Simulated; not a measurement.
# Si₂H₂ (triplet): PBE, BLYP, r2SCAN, B97M-V, PBE0, B3LYP over vertical spin and charge gaps, def2-QZVPP

Aim: run Si₂H₂ (triplet) with these functionals over vertical spin and charge gaps, and hold them against the top wave-function level at the same points.

Computed with an electronic-structure code, Gaussian basis. Level: def2-QZVPP, all electrons in the functionals.

Plan: PBE, BLYP, r2SCAN, B97M-V, PBE0, B3LYP, at charge 0, triplet; charge 0, singlet; charge 0, quintet; charge 1, doublet; charge 1, quartet.

2 further runs of the same task are left out: 2 set aside as unsound or not needed.

### 1 What is computed

The geometry is a PBE0/def2-TZVP stationary point (not a proven minimum).

4 atoms, charge 0, spin multiplicity 3.

Atoms are counted from 1 here; the program's logs count them from 0.

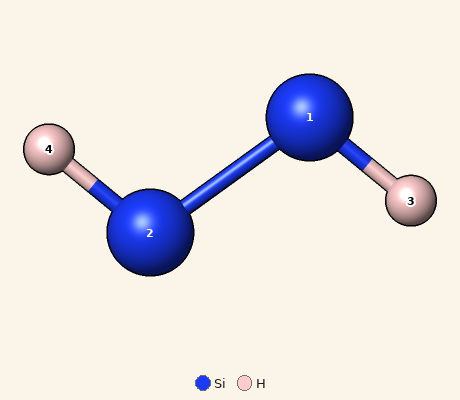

The geometry (silicon blue, hydrogen pink); atoms are numbered from 1 in the order of the file.

No dispersion term is added; B97M-V holds VV10 nonlocal correlation. B3LYP takes the VWN-RPA correlation.

The geometry shown and the zero of energy belong to the point charge 0, triplet. The yardstick, UCCSD(T), and other wave-function levels (R restricted, U unrestricted, valence and pair active spaces) come from earlier runs.

### 2 PBE, charge 0, triplet

Contents of in.yaml:

```yaml
crystal:
  periodic: [false, false, false]
  atoms:
    - {symbol: Si, position_ang: [0.000000, -0.135595, 1.128508]}
    - {symbol: Si, position_ang: [0.000000, 0.135595, -1.128508]}
    - {symbol: H, position_ang: [0.000000, 1.273421, 1.682307]}
    - {symbol: H, position_ang: [0.000000, -1.273421, -1.682307]}
basis:
  gaussian: {orbitals: "def2-QZVPP.json"}
magnetization: {spin_polarized: true, initial_magnetization: 2}
hamiltonian: {xc: {name: PBE}}
output: {orbitals: {seedname: orbitals}}
```

Launch:

```sh
$ dft run in.yaml --threads 2 --pin off --events-out ev --progress --plain --max-ram 23808MiB --backend cuda --devices 0, --max-vram 18GiB
```

The program printed, shortened:

```text
Functional definition: PBE
  name "PBE"
  cite "Perdew, Burke & Ernzerhof, Phys. Rev. Lett. 77, 3865 (1996) doi:10.1103/PhysRevLett.77.3865"
  parent pbe
[...]
838 factors; their error is unknown
[...]
mean field -15777.19227436 eV, -579.8011219179 hartree, gradient 1.2e-5 eV, S^2 2.007123; 1 other end points of the search recorded, 0 dependent functions left out
reference -15777.19231849 eV, -579.8011235395 hartree; 16, 14 occupied and 184, 186 virtual orbitals, 838 factors
Total energy: -15777.19231849 eV, -579.8011235395 hartree
```

It took 2 s on 1 × H100 (card shared with other runs) with 2 threads of AMD EPYC 7R13, shared host; peak host memory 0.8 GiB.

From the report: ⟨S²⟩ of the determinant 2.007 (pure triplet: 2.00).

### 3 PBE, charge 0, singlet

in.yaml, as its differences from that of step 2:

```diff
@@ -9,3 +9,3 @@
   gaussian: {orbitals: "def2-QZVPP.json"}
-magnetization: {spin_polarized: true, initial_magnetization: 2}
+magnetization: {spin_polarized: true, initial_magnetization: 0}
 hamiltonian: {xc: {name: PBE}}
```

Same command.

The program printed, shortened:

```text
Functional definition: PBE
  name "PBE"
  cite "Perdew, Burke & Ernzerhof, Phys. Rev. Lett. 77, 3865 (1996) doi:10.1103/PhysRevLett.77.3865"
  parent pbe
[...]
838 factors; their error is unknown
[...]
mean field -15777.15274809 eV, -579.7996693542 hartree, gradient 2.8e-6 eV, S^2 0.870261; 13 other end points of the search recorded, 0 dependent functions left out
reference -15777.15278952 eV, -579.7996708765 hartree; 15, 15 occupied and 185, 185 virtual orbitals, 838 factors
Total energy: -15777.15278952 eV, -579.7996708765 hartree
```

Wall time 16 s (1 × H100 (card shared with other runs) with 2 threads of AMD EPYC 7R13, shared host); peak host memory 0.81 GiB.

From the report: ⟨S²⟩ of the determinant 0.870 (pure singlet: 0.00). The determinant is far from a pure spin state, so its energy mixes those of several spin states (harmless only where they are near-degenerate, as at dissociation).

From charge 0, triplet: +0.040 eV.

### 4 PBE, charge 0, quintet

in.yaml, as its differences from that of step 3:

```diff
@@ -9,3 +9,3 @@
   gaussian: {orbitals: "def2-QZVPP.json"}
-magnetization: {spin_polarized: true, initial_magnetization: 0}
+magnetization: {spin_polarized: true, initial_magnetization: 4}
 hamiltonian: {xc: {name: PBE}}
```

The command is unchanged.

The program printed, shortened:

```text
Functional definition: PBE
  name "PBE"
  cite "Perdew, Burke & Ernzerhof, Phys. Rev. Lett. 77, 3865 (1996) doi:10.1103/PhysRevLett.77.3865"
  parent pbe
[...]
838 factors; their error is unknown
[...]
mean field -15774.52653944 eV, -579.7031579664 hartree, gradient 1.6e-5 eV, S^2 6.006727; 3 other end points of the search recorded, 0 dependent functions left out
reference -15774.52658731 eV, -579.7031597254 hartree; 17, 13 occupied and 183, 187 virtual orbitals, 838 factors
Total energy: -15774.52658731 eV, -579.7031597254 hartree
```

Run time: 5.5 s. Hardware: 1 × H100 (card shared with other runs) with 2 threads of AMD EPYC 7R13, shared host; peak host memory 0.8 GiB.

From the report: ⟨S²⟩ of the determinant 6.007 (pure quintet: 6.00).

From charge 0, triplet: +2.666 eV.

### 5 PBE, charge 1, doublet

in.yaml, as its differences from that of step 4:

```diff
@@ -9,3 +9,4 @@
   gaussian: {orbitals: "def2-QZVPP.json"}
-magnetization: {spin_polarized: true, initial_magnetization: 4}
+total_charge: 1
+magnetization: {spin_polarized: true, initial_magnetization: 1}
 hamiltonian: {xc: {name: PBE}}
```

Launched as before.

The program printed, shortened:

```text
Functional definition: PBE
  name "PBE"
  cite "Perdew, Burke & Ernzerhof, Phys. Rev. Lett. 77, 3865 (1996) doi:10.1103/PhysRevLett.77.3865"
  parent pbe
[...]
838 factors; their error is unknown
[...]
mean field -15769.13663710 eV, -579.5050827087 hartree, gradient 1.6e-5 eV, S^2 0.755038; 5 other end points of the search recorded, 0 dependent functions left out
reference -15769.13668398 eV, -579.5050844314 hartree; 15, 14 occupied and 185, 186 virtual orbitals, 838 factors
Total energy: -15769.13668398 eV, -579.5050844314 hartree
```

Run time: 3 s. Hardware: 1 × H100 (card shared with other runs) with 2 threads of AMD EPYC 7R13, shared host; peak host memory 0.82 GiB.

From the report: ⟨S²⟩ of the determinant 0.755 (pure doublet: 0.75).

From charge 0, triplet: +8.056 eV.

### 6 PBE, charge 1, quartet

in.yaml, as its differences from that of step 5:

```diff
@@ -10,3 +10,3 @@
 total_charge: 1
-magnetization: {spin_polarized: true, initial_magnetization: 1}
+magnetization: {spin_polarized: true, initial_magnetization: 3}
 hamiltonian: {xc: {name: PBE}}
```

Launched as before.

The program printed, shortened:

```text
Functional definition: PBE
  name "PBE"
  cite "Perdew, Burke & Ernzerhof, Phys. Rev. Lett. 77, 3865 (1996) doi:10.1103/PhysRevLett.77.3865"
  parent pbe
[...]
838 factors; their error is unknown
[...]
mean field -15768.07472349 eV, -579.4660581034 hartree, gradient 5.9e-6 eV, S^2 3.753962; 3 other end points of the search recorded, 0 dependent functions left out
reference -15768.07477400 eV, -579.4660599595 hartree; 16, 13 occupied and 184, 187 virtual orbitals, 838 factors
Total energy: -15768.07477400 eV, -579.4660599595 hartree
```

Wall time 2 s (1 × H100 (card shared with other runs) with 2 threads of AMD EPYC 7R13, shared host); peak host memory 0.8 GiB.

From the report: ⟨S²⟩ of the determinant 3.754 (pure quartet: 3.75).

From charge 0, triplet: +9.118 eV.

### 7 BLYP, charge 0, triplet

in.yaml, as its differences from that of step 6:

```diff
@@ -9,5 +9,3 @@
   gaussian: {orbitals: "def2-QZVPP.json"}
-total_charge: 1
-magnetization: {spin_polarized: true, initial_magnetization: 3}
-hamiltonian: {xc: {name: PBE}}
-output: {orbitals: {seedname: orbitals}}
+magnetization: {spin_polarized: true, initial_magnetization: 2}
+hamiltonian: {xc: {name: BLYP}}
```

Same command.

The program printed, shortened:

```text
Functional definition: BLYP
  name "BLYP"
  cite "Becke, Phys. Rev. A 38, 3098 (1988) doi:10.1103/PhysRevA.38.3098"
  cite "Lee, Yang & Parr, Phys. Rev. B 37, 785 (1988) doi:10.1103/PhysRevB.37.785"
[...]
838 factors; their error is unknown
[...]
mean field -15785.38049255 eV, -580.1020333861 hartree, gradient 9.5e-6 eV, S^2 2.005050; 1 other end points of the search recorded, 0 dependent functions left out
reference -15785.38079770 eV, -580.1020446001 hartree; 16, 14 occupied and 184, 186 virtual orbitals, 838 factors
Total energy: -15785.38079770 eV, -580.1020446001 hartree
```

Wall time 2.1 s (1 × H100 (card shared with other runs) with 2 threads of AMD EPYC 7R13, shared host); peak host memory 0.79 GiB.

From the report: ⟨S²⟩ of the determinant 2.005 (pure triplet: 2.00).

### 8 BLYP, charge 0, singlet

in.yaml, as its differences from that of step 7:

```diff
@@ -9,3 +9,3 @@
   gaussian: {orbitals: "def2-QZVPP.json"}
-magnetization: {spin_polarized: true, initial_magnetization: 2}
+magnetization: {spin_polarized: true, initial_magnetization: 0}
 hamiltonian: {xc: {name: BLYP}}
```

Same command.

The program printed, shortened:

```text
Functional definition: BLYP
  name "BLYP"
  cite "Becke, Phys. Rev. A 38, 3098 (1988) doi:10.1103/PhysRevA.38.3098"
  cite "Lee, Yang & Parr, Phys. Rev. B 37, 785 (1988) doi:10.1103/PhysRevB.37.785"
[...]
838 factors; their error is unknown
[...]
mean field -15785.36861923 eV, -580.1015970497 hartree, gradient 3.2e-6 eV, S^2 0.855649; 12 other end points of the search recorded, 0 dependent functions left out
reference -15785.36892108 eV, -580.1016081422 hartree; 15, 15 occupied and 185, 185 virtual orbitals, 838 factors
Total energy: -15785.36892108 eV, -580.1016081422 hartree
```

Wall time 11 s (1 × H100 (card shared with other runs) with 2 threads of AMD EPYC 7R13, shared host); peak host memory 0.82 GiB.

From the report: ⟨S²⟩ of the determinant 0.856 (pure singlet: 0.00). The determinant is far from a pure spin state, so its energy mixes those of several spin states (harmless only where they are near-degenerate, as at dissociation).

From charge 0, triplet: +0.012 eV.

### 9 BLYP, charge 0, quintet

in.yaml, as its differences from that of step 8:

```diff
@@ -9,3 +9,3 @@
   gaussian: {orbitals: "def2-QZVPP.json"}
-magnetization: {spin_polarized: true, initial_magnetization: 0}
+magnetization: {spin_polarized: true, initial_magnetization: 4}
 hamiltonian: {xc: {name: BLYP}}
```

The command is unchanged.

The program printed, shortened:

```text
Functional definition: BLYP
  name "BLYP"
  cite "Becke, Phys. Rev. A 38, 3098 (1988) doi:10.1103/PhysRevA.38.3098"
  cite "Lee, Yang & Parr, Phys. Rev. B 37, 785 (1988) doi:10.1103/PhysRevB.37.785"
[...]
838 factors; their error is unknown
[...]
mean field -15782.41048153 eV, -579.9928874943 hartree, gradient 1.9e-5 eV, S^2 6.003821; 3 other end points of the search recorded, 0 dependent functions left out
reference -15782.41079273 eV, -579.9928989305 hartree; 17, 13 occupied and 183, 187 virtual orbitals, 838 factors
Total energy: -15782.41079273 eV, -579.9928989305 hartree
```

Wall time 5.5 s (1 × H100 (card shared with other runs) with 2 threads of AMD EPYC 7R13, shared host); peak host memory 0.8 GiB.

From the report: ⟨S²⟩ of the determinant 6.004 (pure quintet: 6.00).

From charge 0, triplet: +2.970 eV.

### 10 BLYP, charge 1, doublet

in.yaml, as its differences from that of step 9:

```diff
@@ -9,3 +9,4 @@
   gaussian: {orbitals: "def2-QZVPP.json"}
-magnetization: {spin_polarized: true, initial_magnetization: 4}
+total_charge: 1
+magnetization: {spin_polarized: true, initial_magnetization: 1}
 hamiltonian: {xc: {name: BLYP}}
```

Launched as before.

The program printed, shortened:

```text
Functional definition: BLYP
  name "BLYP"
  cite "Becke, Phys. Rev. A 38, 3098 (1988) doi:10.1103/PhysRevA.38.3098"
  cite "Lee, Yang & Parr, Phys. Rev. B 37, 785 (1988) doi:10.1103/PhysRevB.37.785"
[...]
838 factors; their error is unknown
[...]
mean field -15777.52540427 eV, -579.8133642159 hartree, gradient 2.1e-5 eV, S^2 0.753488; 5 other end points of the search recorded, 0 dependent functions left out
reference -15777.52571344 eV, -579.8133755780 hartree; 15, 14 occupied and 185, 186 virtual orbitals, 838 factors
Total energy: -15777.52571344 eV, -579.8133755780 hartree
```

Wall time 2.3 s (1 × H100 (card shared with other runs) with 2 threads of AMD EPYC 7R13, shared host); peak host memory 0.8 GiB.

From the report: ⟨S²⟩ of the determinant 0.753 (pure doublet: 0.75).

From charge 0, triplet: +7.855 eV.

### 11 BLYP, charge 1, quartet

in.yaml, as its differences from that of step 10:

```diff
@@ -10,3 +10,3 @@
 total_charge: 1
-magnetization: {spin_polarized: true, initial_magnetization: 1}
+magnetization: {spin_polarized: true, initial_magnetization: 3}
 hamiltonian: {xc: {name: BLYP}}
```

Launched as before.

The program printed, shortened:

```text
Functional definition: BLYP
  name "BLYP"
  cite "Becke, Phys. Rev. A 38, 3098 (1988) doi:10.1103/PhysRevA.38.3098"
  cite "Lee, Yang & Parr, Phys. Rev. B 37, 785 (1988) doi:10.1103/PhysRevB.37.785"
[...]
838 factors; their error is unknown
[...]
mean field -15776.27599852 eV, -579.7674494018 hartree, gradient 3.5e-5 eV, S^2 3.752333; 4 other end points of the search recorded, 0 dependent functions left out
reference -15776.27630821 eV, -579.7674607825 hartree; 16, 13 occupied and 184, 187 virtual orbitals, 838 factors
Total energy: -15776.27630821 eV, -579.7674607825 hartree
```

It took 2 s on 1 × H100 (card shared with other runs) with 2 threads of AMD EPYC 7R13, shared host; peak host memory 0.8 GiB.

From the report: ⟨S²⟩ of the determinant 3.752 (pure quartet: 3.75).

From charge 0, triplet: +9.104 eV.

### 12 r2SCAN, charge 0, triplet

in.yaml, as its differences from that of step 11:

```diff
@@ -9,4 +9,3 @@
   gaussian: {orbitals: "def2-QZVPP.json"}
-total_charge: 1
-magnetization: {spin_polarized: true, initial_magnetization: 3}
-hamiltonian: {xc: {name: BLYP}}
+magnetization: {spin_polarized: true, initial_magnetization: 2}
+hamiltonian: {xc: {name: r2SCAN}}
```

Launched as before.

The program printed, shortened:

```text
Functional definition: r2SCAN
  name "r2SCAN"
  cite "Furness, Kaplan, Ning, Perdew & Sun, J. Phys. Chem. Lett. 11, 8208 (2020) doi:10.1021/acs.jpclett.0c02405"
  cite "Furness, Kaplan, Ning, Perdew & Sun, J. Phys. Chem. Lett. 11, 9248 (2020) doi:10.1021/acs.jpclett.0c03077"
  parent r2scan
[...]
838 factors; their error is unknown
[...]
mean field -15783.68327938 eV, -580.0396619523 hartree, gradient 4.5e-5 eV, S^2 2.018014; 2 other end points of the search recorded, 0 dependent functions left out
reference -15783.68329854 eV, -580.0396626565 hartree; 16, 14 occupied and 184, 186 virtual orbitals, 838 factors
Total energy: -15783.68329854 eV, -580.0396626565 hartree
```

Run time: 2 s. Hardware: 1 × H100 (card shared with other runs) with 2 threads of AMD EPYC 7R13, shared host; peak host memory 0.83 GiB.

From the report: ⟨S²⟩ of the determinant 2.018 (pure triplet: 2.00).

### 13 r2SCAN, charge 0, singlet

in.yaml, as its differences from that of step 12:

```diff
@@ -9,3 +9,3 @@
   gaussian: {orbitals: "def2-QZVPP.json"}
-magnetization: {spin_polarized: true, initial_magnetization: 2}
+magnetization: {spin_polarized: true, initial_magnetization: 0}
 hamiltonian: {xc: {name: r2SCAN}}
```

Same command.

The program printed, shortened:

```text
Functional definition: r2SCAN
  name "r2SCAN"
  cite "Furness, Kaplan, Ning, Perdew & Sun, J. Phys. Chem. Lett. 11, 8208 (2020) doi:10.1021/acs.jpclett.0c02405"
  cite "Furness, Kaplan, Ning, Perdew & Sun, J. Phys. Chem. Lett. 11, 9248 (2020) doi:10.1021/acs.jpclett.0c03077"
  parent r2scan
[...]
838 factors; their error is unknown
[...]
mean field -15783.68940281 eV, -580.0398869844 hartree, gradient 5.5e-6 eV, S^2 1.034020; 13 other end points of the search recorded, 0 dependent functions left out
reference -15783.68942198 eV, -580.0398876887 hartree; 15, 15 occupied and 185, 185 virtual orbitals, 838 factors
Total energy: -15783.68942198 eV, -580.0398876887 hartree
```

Wall time 13 s (1 × H100 (card shared with other runs) with 2 threads of AMD EPYC 7R13, shared host); peak host memory 0.86 GiB.

From the report: ⟨S²⟩ of the determinant 1.034 (pure singlet: 0.00). The determinant is far from a pure spin state, so its energy mixes those of several spin states (harmless only where they are near-degenerate, as at dissociation).

From charge 0, triplet: -0.006 eV.

### 14 r2SCAN, charge 0, quintet

in.yaml, as its differences from that of step 13:

```diff
@@ -9,3 +9,3 @@
   gaussian: {orbitals: "def2-QZVPP.json"}
-magnetization: {spin_polarized: true, initial_magnetization: 0}
+magnetization: {spin_polarized: true, initial_magnetization: 4}
 hamiltonian: {xc: {name: r2SCAN}}
```

Same command.

The program printed, shortened:

```text
Functional definition: r2SCAN
  name "r2SCAN"
  cite "Furness, Kaplan, Ning, Perdew & Sun, J. Phys. Chem. Lett. 11, 8208 (2020) doi:10.1021/acs.jpclett.0c02405"
  cite "Furness, Kaplan, Ning, Perdew & Sun, J. Phys. Chem. Lett. 11, 9248 (2020) doi:10.1021/acs.jpclett.0c03077"
  parent r2scan
[...]
838 factors; their error is unknown
[...]
mean field -15781.31501279 eV, -579.9526297604 hartree, gradient 7.9e-5 eV, S^2 6.012152; 0 other end points of the search recorded, 0 dependent functions left out
reference -15781.31503212 eV, -579.9526304708 hartree; 17, 13 occupied and 183, 187 virtual orbitals, 838 factors
Total energy: -15781.31503212 eV, -579.9526304708 hartree
```

Run time: 3.7 s. Hardware: 1 × H100 (card shared with other runs) with 2 threads of AMD EPYC 7R13, shared host; peak host memory 0.82 GiB.

From the report: ⟨S²⟩ of the determinant 6.012 (pure quintet: 6.00).

From charge 0, triplet: +2.368 eV.

### 15 r2SCAN, charge 1, doublet

in.yaml, as its differences from that of step 14:

```diff
@@ -9,3 +9,4 @@
   gaussian: {orbitals: "def2-QZVPP.json"}
-magnetization: {spin_polarized: true, initial_magnetization: 4}
+total_charge: 1
+magnetization: {spin_polarized: true, initial_magnetization: 1}
 hamiltonian: {xc: {name: r2SCAN}}
```

The command is unchanged.

The program printed, shortened:

```text
Functional definition: r2SCAN
  name "r2SCAN"
  cite "Furness, Kaplan, Ning, Perdew & Sun, J. Phys. Chem. Lett. 11, 8208 (2020) doi:10.1021/acs.jpclett.0c02405"
  cite "Furness, Kaplan, Ning, Perdew & Sun, J. Phys. Chem. Lett. 11, 9248 (2020) doi:10.1021/acs.jpclett.0c03077"
  parent r2scan
[...]
838 factors; their error is unknown
[...]
mean field -15775.50596707 eV, -579.7391512679 hartree, gradient 2.3e-5 eV, S^2 1.011858; 10 other end points of the search recorded, 0 dependent functions left out
reference -15775.50598648 eV, -579.7391519811 hartree; 15, 14 occupied and 185, 186 virtual orbitals, 838 factors
Total energy: -15775.50598648 eV, -579.7391519811 hartree
```

Run time: 9.5 s. Hardware: 1 × H100 (card shared with other runs) with 2 threads of AMD EPYC 7R13, shared host; peak host memory 0.85 GiB.

From the report: ⟨S²⟩ of the determinant 1.012 (pure doublet: 0.75).

From charge 0, triplet: +8.177 eV.

### 16 r2SCAN, charge 1, quartet

in.yaml, as its differences from that of step 15:

```diff
@@ -10,3 +10,3 @@
 total_charge: 1
-magnetization: {spin_polarized: true, initial_magnetization: 1}
+magnetization: {spin_polarized: true, initial_magnetization: 3}
 hamiltonian: {xc: {name: r2SCAN}}
```

The command is unchanged.

The program printed, shortened:

```text
Functional definition: r2SCAN
  name "r2SCAN"
  cite "Furness, Kaplan, Ning, Perdew & Sun, J. Phys. Chem. Lett. 11, 8208 (2020) doi:10.1021/acs.jpclett.0c02405"
  cite "Furness, Kaplan, Ning, Perdew & Sun, J. Phys. Chem. Lett. 11, 9248 (2020) doi:10.1021/acs.jpclett.0c03077"
  parent r2scan
[...]
838 factors; their error is unknown
[...]
mean field -15774.67908441 eV, -579.7087638905 hartree, gradient 3.6e-5 eV, S^2 3.757430; 0 other end points of the search recorded, 0 dependent functions left out
reference -15774.67910423 eV, -579.7087646189 hartree; 16, 13 occupied and 184, 187 virtual orbitals, 838 factors
Total energy: -15774.67910423 eV, -579.7087646189 hartree
```

It took 2.3 s on 1 × H100 (card shared with other runs) with 2 threads of AMD EPYC 7R13, shared host; peak host memory 0.83 GiB.

From the report: ⟨S²⟩ of the determinant 3.757 (pure quartet: 3.75).

From charge 0, triplet: +9.004 eV.

### 17 B97M-V, charge 0, triplet

in.yaml, as its differences from that of step 16:

```diff
@@ -9,4 +9,3 @@
   gaussian: {orbitals: "def2-QZVPP.json"}
-total_charge: 1
-magnetization: {spin_polarized: true, initial_magnetization: 3}
-hamiltonian: {xc: {name: r2SCAN}}
+magnetization: {spin_polarized: true, initial_magnetization: 2}
+hamiltonian: {xc: {name: B97M-V}}
```

Launched as before.

The program printed, shortened:

```text
Functional definition: B97M-V
  name "B97M-V"
  cite "Mardirossian & Head-Gordon, J. Chem. Phys. 142, 074111 (2015) doi:10.1063/1.4907719"
  cite "Becke, J. Chem. Phys. 107, 8554 (1997) doi:10.1063/1.475007"
  cite "Vydrov & Van Voorhis, J. Chem. Phys. 133, 244103 (2010) doi:10.1063/1.3521275"
  # Of w^i u^j: cxij and so on, Table III.
[...]
  gx(w, u) = cx00 + cx01*u + cx02*u^2 + (cx10 + cx11*u)*w
[...]
  gos(w, u) = cos00 + cos01*u + cos03*u^3 + cos10*w + cos32*w^3*u^2
[...]
      + integral(e_c_pw_mod_opposite_spin*gos(b97_w_opposite, b97_u_opposite)) + vv10(b, c)
838 factors; their error is unknown
[...]
mean field -15781.23017123 eV, -579.9495118909 hartree, gradient 4.3e-5 eV, S^2 2.009189; 0 other end points of the search recorded, 0 dependent functions left out
reference -15781.23023343 eV, -579.9495141764 hartree; 16, 14 occupied and 184, 186 virtual orbitals, 838 factors
Total energy: -15781.23023343 eV, -579.9495141764 hartree
```

Run time: 2.2 s. Hardware: 1 × H100 (card shared with other runs) with 2 threads of AMD EPYC 7R13, shared host; peak host memory 0.88 GiB.

From the report: ⟨S²⟩ of the determinant 2.009 (pure triplet: 2.00).

[end of part 1 of 2]
